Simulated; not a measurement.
# Lattice vibrations of Zn along high-symmetry lines

Zinc (Zn) in the hexagonal space group P6₃/mmc, with a = 2.606 Å and c = 4.868 Å. The phonons were computed with PBE+D3(BJ) from force constants that density-functional perturbation theory gave on 6 × 6 × 2 wavevectors (a plane-wave cutoff of 420 eV and 24 × 24 × 10 k-points), at the computed lattice constants. The density of states is smoothed a little.

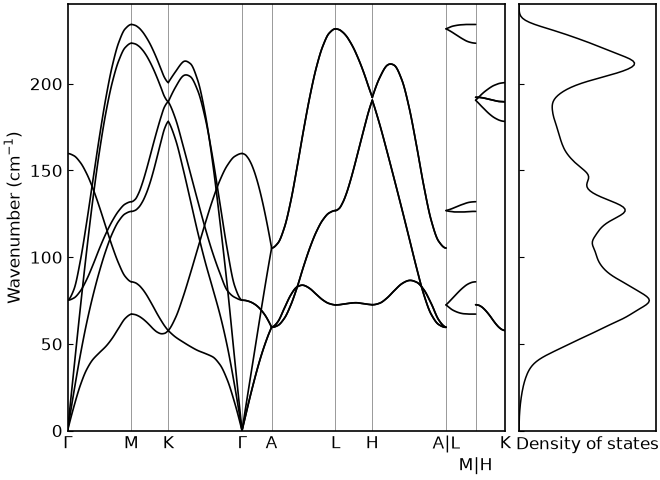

The primitive cell holds two atoms, which makes six branches: three acoustic ones and three optical ones. The top of the dispersion is 234 cm⁻¹, reached at M. The zero-point energy comes to 24.1 meV per atom.

| point | frequencies (cm⁻¹) |
| --- | --- |
| Γ | 0.0 (3×), 75.2 (2×), 160 |
| M | 67.2, 85.8, 126, 132, 223, 234 |
| K | 57.7 (2×), 178, 190 (2×), 201 |
| A | 59.6 (4×), 105 (2×) |
| L | 72.5 (2×), 127 (2×), 232 (2×) |
| H | 72.6 (2×), 190 (2×), 192 (2×) |

Run time: 8.3 min on 4 threads of Intel Xeon Platinum 8488C (Sapphire Rapids), shared host (DFPT phonons, PBE+D3(BJ), Zn, 2 atoms, k-mesh 24×24×10, cutoff 420 eV, q-mesh 6×6×2).
